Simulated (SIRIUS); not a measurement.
```yaml
crystal:
  lattice:
    - [2.90235, 0.00000, 0.00000]
    - [0.00000, 2.90235, 0.00000]
    - [0.00000, 0.00000, 2.90235]
  atoms:
    - { symbol: V, position: [0.00000, 0.00000, 0.00000] }
    - { symbol: V, position: [0.50000, 0.50000, 0.50000] }
```

Space group Im-3m.

Theory: Kohn-Sham DFT of a periodic cell, OLYP, spin-orbit coupling, all-electron FP-LAPW in SIRIUS.

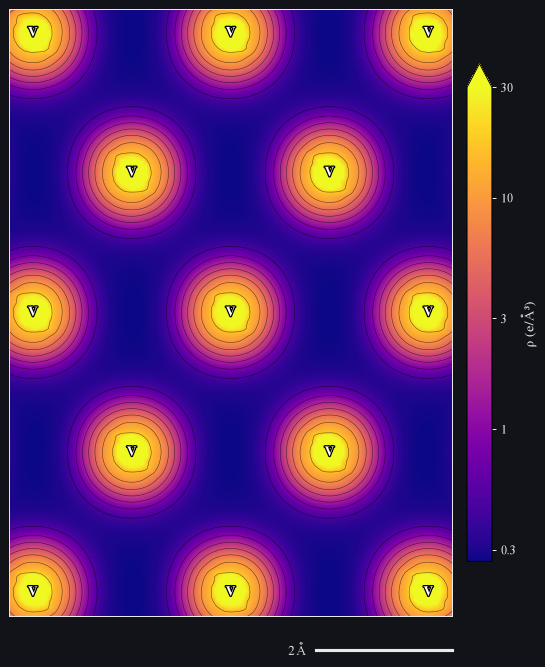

V. Total electron density on the (011̄) plane of the conventional cell.

The calculation treats all electrons.

Read the bonding off the picture.

- The plane passes through V nuclei.
- V–V (2.51 Å): ρ is about 0.33 e/Å³ halfway.
- Between the atoms the lowest density in this plane is 0.27 e/Å³.

The OLYP band structure with spin-orbit coupling behind this took 4.4 min (wall time) on one thread of Arm Neoverse V2. The host was shared with other jobs.
